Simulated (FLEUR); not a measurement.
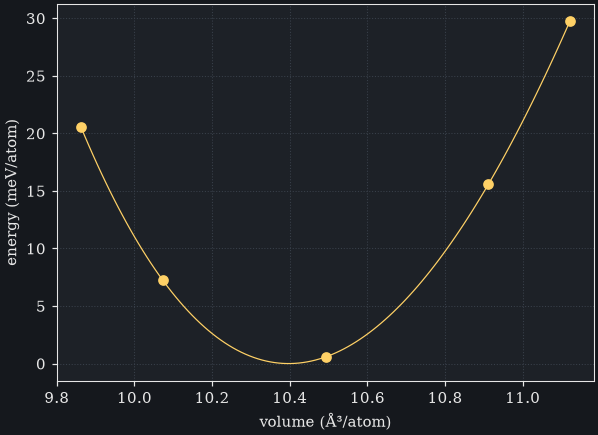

The picture above shows the energy against volume for Ni, space group Fm-3m (No. 225).

Cell as given: a = 2.457 Å, b = 2.457 Å, c = 2.457 Å, α = 60.00°, β = 60.00°, γ = 60.00°; 1 atom.

How it was computed, with FLEUR MaX-R8.1 (later development tree): all-electron LAPW DFT, collinear spins; energies at scaled volumes of the given cell, shape and fractions fixed, counted from the fit's minimum, third-order Birch-Murnaghan fit. Level: SCAN, collinear spin.

```tsv
setting	value
k mesh	13×13×13
occupations	Fermi–Dirac
smearing width	0.05 eV
potentials	all electron
program settings	basis FLAPW, kmax 4.64 1/bohr
```

**Give the fitted equation-of-state parameters.**

A third-order Birch–Murnaghan fit gives V0 = 10.40 Å³/atom, B0 = 216 GPa and B′ = 4.9.
